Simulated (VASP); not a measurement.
# VO₂: crystal structure

VO₂ (space group P4₂/mnm, No. 136), a = 4.536 Å and c = 2.720 Å. This is the relaxed structure, by LDA in VASP.

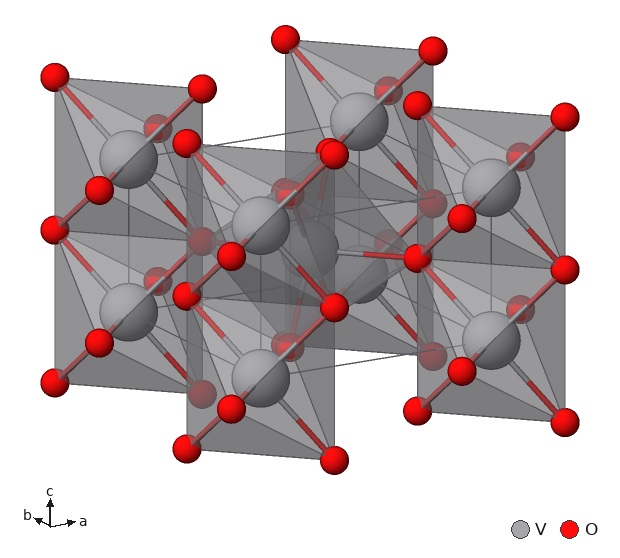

The V atoms sit inside the shaded polyhedra. The frame is the conventional cell. Atoms beyond the cell are drawn where they complete the neighbours of those inside.

Around each V lie six O, at the corners of an octahedron, 1.88–1.90 Å away. The VO₆ octahedra share edges and corners with one another. Each O is bound to three V. The bonds link all atoms into one three-dimensional net.

The conventional cell holds 2 formula units in 56.0 Å³, which makes a density of 4.92 g/cm³. The relaxed cell's volume is 4.5 % smaller than the measured one.

The run (VASP, cell relaxation, LDA, spin-polarised, VO2, 6 atoms, k-mesh 5×5×8, cutoff 560 eV) took 10 min on 2 MPI ranks of Intel Xeon Platinum 8488C (Sapphire Rapids), shared host.
